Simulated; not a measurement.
**SiO₂ (singlet): wave-function methods side by side, cc-pVDZ**

Aim: climb from Hartree-Fock through coupled cluster for SiO₂ (singlet) at one geometry and basis, and see what each rung misses.

Program: an electronic-structure code, Gaussian basis. Level of theory: cc-pVDZ, core rule «outside noble gas», up to 7 orbitals frozen. These are calculated values, not measurements.

To be run: UHF; CCSD(T) on RHF; BCCD(T) on RHF; CISD; CCSDT(Q) on RHF.

29 further runs of the same task are left out: 11 for a known fault of the program, 9 that didn't finish, 9 set aside as unsound or not needed.

### 1 The system

The geometry is a PBE0/def2-TZVP stationary point (not a proven minimum).

3 atoms, charge 0, spin multiplicity 1.

Atoms are counted from 1 here; the program's logs count them from 0.

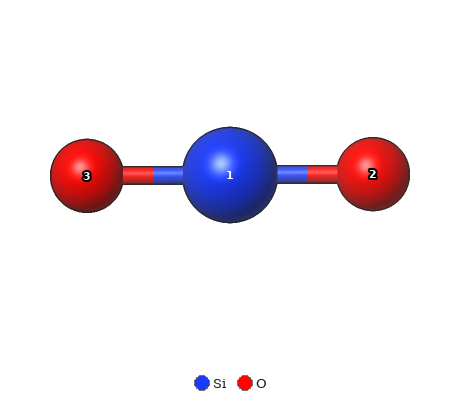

The structure; silicon blue, oxygen red; atoms are numbered from 1 in the order of the file.

In the tables R marks a restricted determinant and U an unrestricted one; energies count from the table's Hartree-Fock row.

### 2 UHF

in.yaml reads:

```yaml
crystal:
  periodic: [false, false, false]
  atoms:
    - {symbol: Si, position_ang: [0.000000, 0.000000, 0.000000]}
    - {symbol: O, position_ang: [0.000000, 0.000000, -1.506000]}
    - {symbol: O, position_ang: [0.000000, 0.000000, 1.506000]}
basis:
  gaussian: {orbitals: cc-pVDZ}
magnetization: {spin_polarized: true, initial_magnetization: 0}
hamiltonian: {xc: hf}
output: {orbitals: {seedname: orbitals}}
```

On the command line:

```console
$ dft run in.yaml --threads 1 --pin off --events-out ev --progress --plain --max-ram 2393MiB
```

What it wrote:

```text
Functional definition: HF
  name "HF"
  cite "Fock, Z. Phys. 61, 126 (1930) doi:10.1007/BF01340294"
  parent pbe
  exchange = exact_x
  correlation = 0
443 factors; integrals over basis functions are off by at most 3.9e-4 eV
mean field evaluation 1: about -11930.4451 eV, gradient 3.6e1 eV
mean field evaluation 2: about -11930.4890 eV, gradient 3.6e1 eV
mean field evaluation 4: about -11935.6776 eV, gradient 1.3e0 eV
mean field evaluation 8: about -11935.7120 eV, gradient 5.0e-4 eV
mean field -11935.71202941 eV, -438.6293267647 hartree, gradient 3.2e-5 eV, S^2 0.000000; 0 other end points of the search recorded, 0 dependent functions left out
reference -11935.71202941 eV, -438.6293267647 hartree; 15, 15 occupied and 31, 31 virtual orbitals, 443 factors
Total energy: -11935.71202941 eV, -438.6293267647 hartree
```

Run time: 0.3 s. Hardware: 1 thread of Arm Neoverse V2, shared host.

From the report: ⟨S²⟩ of the determinant 0.000 (pure singlet: 0.00).

The unrestricted search falls back on the restricted solution.

### 3 CCSD(T) on RHF

in.yaml, as its differences from that of step 2:

```diff
@@ -8,4 +8,3 @@
   gaussian: {orbitals: cc-pVDZ}
-magnetization: {spin_polarized: true, initial_magnetization: 0}
-hamiltonian: {xc: hf}
-output: {orbitals: {seedname: orbitals}}
+magnetization: {spin_polarized: false}
+correlation: {method: ccsd_t, electrons: outside_noble_gas}
```

The command is unchanged.

What it wrote (excerpt; [...] marks lines left out):

```text
Functional definition: HF
  name "HF"
  cite "Fock, Z. Phys. 61, 126 (1930) doi:10.1007/BF01340294"
  parent pbe
[...]
443 factors; integrals over basis functions are off by at most 3.9e-4 eV
[...]
mean field -11935.71202941 eV, -438.6293267647 hartree, gradient 8.7e-7 eV, S^2 0.000000; 0 other end points of the search recorded, 0 dependent functions left out
7 core orbitals not correlated: weight in the atoms' cores, before any rotation towards them, 1.000 or more for the frozen orbitals, at most 0.000 for the correlated occupied ones
reference -11935.71202941 eV, -438.6293267647 hartree; 8, 8 occupied and 31, 31 virtual orbitals, 443 factors
second order -12.82526881 eV of doubles, -0.00000000 eV of singles
cycle   1  -12.00107538 eV  change    8.2e-1 eV  update   1.5e-1
[...]
cycle  10  -12.65949605 eV  change    1.2e-5 eV  update   6.6e-6
perturbative correction -0.49174160 eV, -0.0180711705 hartree
Total energy: -11948.86326706 eV, -439.1126258339 hartree
```

Wall time 0.42 s (1 thread of Arm Neoverse V2, shared host).

From the report: correlation -13.1512 eV; T1 0.027; largest double amplitude 0.05.

### 4 BCCD(T) on RHF

in.yaml, as its differences from that of step 3:

```diff
@@ -9,2 +9,2 @@
 magnetization: {spin_polarized: false}
-correlation: {method: ccsd_t, electrons: outside_noble_gas}
+correlation: {method: bccd_t, electrons: outside_noble_gas}
```

Same command.

What it wrote (excerpt; [...] marks lines left out):

```text
Functional definition: HF
  name "HF"
  cite "Fock, Z. Phys. 61, 126 (1930) doi:10.1007/BF01340294"
  parent pbe
[...]
443 factors; integrals over basis functions are off by at most 3.9e-4 eV
[...]
mean field -11935.71202941 eV, -438.6293267647 hartree, gradient 8.7e-7 eV, S^2 0.000000; 0 other end points of the search recorded, 0 dependent functions left out
7 core orbitals not correlated: weight in the atoms' cores, before any rotation towards them, 1.000 or more for the frozen orbitals, at most 0.000 for the correlated occupied ones
reference -11935.71202941 eV, -438.6293267647 hartree; 8, 8 occupied and 31, 31 virtual orbitals, 443 factors
second order -12.82526881 eV of doubles, -0.00000000 eV of singles
cycle   1  -11.94579795 eV  change    8.8e-1 eV  update   1.5e-1
[...]
cycle   9  -12.57471810 eV  change    1.8e-5 eV  update   2.0e-5
perturbative correction -0.59121162 eV, -0.0217266262 hartree
Total energy: -11948.87795913 eV, -439.1131657576 hartree
```

Run time: 0.48 s. Hardware: 1 thread of Arm Neoverse V2, shared host.

From the report: correlation -13.1659 eV; largest double amplitude 0.05.

### 5 CISD

in.yaml, as its differences from that of step 4:

```diff
@@ -8,3 +8,2 @@
   gaussian: {orbitals: cc-pVDZ}
-magnetization: {spin_polarized: false}
-correlation: {method: bccd_t, electrons: outside_noble_gas}
+correlation: {active_space: {ras: {orbitals: [8, 0, 31], electrons: 16, max_holes: 2, max_particles: 2}, fixed_orbitals: true}}
```

Same command.

What it wrote:

```text
Functional definition: HF
  name "HF"
  cite "Fock, Z. Phys. 61, 126 (1930) doi:10.1007/BF01340294"
  parent pbe
  exchange = exact_x
  correlation = 0
443 factors; integrals over basis functions are off by at most 3.9e-4 eV
mean field evaluation 1: about -11930.5199 eV, gradient 5.1e1 eV
mean field evaluation 2: about -11930.5261 eV, gradient 5.1e1 eV
mean field evaluation 4: about -11935.6896 eV, gradient 1.8e0 eV
mean field evaluation 8: about -11935.7120 eV, gradient 6.2e-4 eV
mean field -11935.71202941 eV, -438.6293267647 hartree, gradient 8.7e-7 eV, S^2 0.000000; 0 other end points of the search recorded, 0 dependent functions left out
reference -11935.71202941 eV, -438.6293267647 hartree; 15, 15 occupied and 31, 31 virtual orbitals, 443 factors
state -11947.03058565 eV, -439.0452760346 hartree
Total energy: -11947.03058565 eV, -439.0452760346 hartree
```

It took 1.8 s on 1 thread of Arm Neoverse V2, shared host.

From the report: 11,661 determinants.

### 6 CCSDT(Q) on RHF

in.yaml, as its differences from that of step 5:

```diff
@@ -8,2 +8,3 @@
   gaussian: {orbitals: cc-pVDZ}
-correlation: {active_space: {ras: {orbitals: [8, 0, 31], electrons: 16, max_holes: 2, max_particles: 2}, fixed_orbitals: true}}
+magnetization: {spin_polarized: false}
+correlation: {method: ccsdt_q, electrons: outside_noble_gas}
```

The command is unchanged.

What it wrote (excerpt; [...] marks lines left out):

```text
Functional definition: HF
  name "HF"
  cite "Fock, Z. Phys. 61, 126 (1930) doi:10.1007/BF01340294"
  parent pbe
[...]
777 factors; integrals over basis functions are off by at most 1.8e-7 eV
[...]
mean field -11935.71221347 eV, -438.6293335287 hartree, gradient 8.2e-7 eV, S^2 0.000000; 0 other end points of the search recorded, 0 dependent functions left out
7 core orbitals not correlated: weight in the atoms' cores, before any rotation towards them, 1.000 or more for the frozen orbitals, at most 0.000 for the correlated occupied ones
reference -11935.71221347 eV, -438.6293335287 hartree; 8, 8 occupied and 31, 31 virtual orbitals, 777 factors
second order -12.82529657 eV of doubles, -0.00000000 eV of singles
cycle   1  -12.00108502 eV  change    8.2e-1 eV  update   1.7e-1
[...]
cycle  18  -13.17323372 eV  change    4.0e-7 eV  update   2.6e-7
perturbative correction -0.08489974 eV, -0.0031200079 hartree
Total energy: -11948.97034693 eV, -439.1165609468 hartree
```

Run time: 9.5 s. Hardware: 1 thread of Arm Neoverse V2, shared host; peak memory 0.27 GiB.

From the report: correlation -13.2581 eV; T1 0.027; largest double amplitude 0.06.

### 7 The ladder

No level here is safe as a reference; RCCSDT(Q) serves as a yardstick only. Rows without a time come out of other runs: HF, MP2 and CCSD of CCSD(T), CCSDT of CCSDT(Q).

Differences are taken before rounding.

```tsv
method	energy from the lowest RHF (meV)	from RCCSDT(Q) (meV)	time
RHF	0.0	+13258.3	
RMP2	-12825.3	+433.0	
CISD	-11318.6	+1939.8	1.8 s
RCCSD	-12659.5	+598.8	
RCCSD(T)	-13151.2	+107.1	0.42 s
BCCD(T)	-13165.9	+92.4	0.48 s
RCCSDT	-13173.4	+84.9	
RCCSDT(Q)	-13258.3	0	9.5 s
```

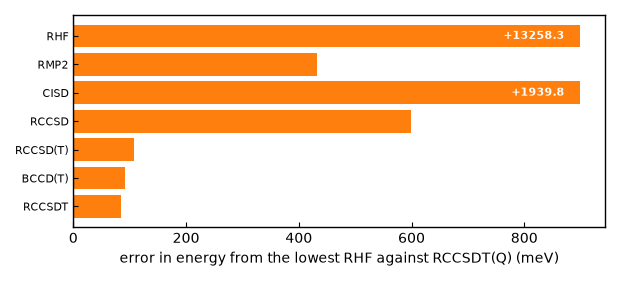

How far each level lands from RCCSDT(Q). Bars with a number in them are cut short.

With the free atoms at the same levels and basis (separate runs), the atomisation energy is 10.361 eV at RCCSDT(Q), 10.276 eV at RCCSD(T), 5.304 eV at RHF.

### 8 Outcome

```
                      quantity        value
RCCSDT(Q) below the RHF energy  -13.2583 eV
           RMP2 from RCCSDT(Q)   +433.0 meV
          RCCSD from RCCSDT(Q)   +598.8 meV
       RCCSD(T) from RCCSDT(Q)   +107.1 meV
                 T1 diagnostic        0.027
```

RCCSD(T) lands +107.1 meV from the yardstick (0.8 % of the correlation energy). Warnings: large T1 diagnostic.
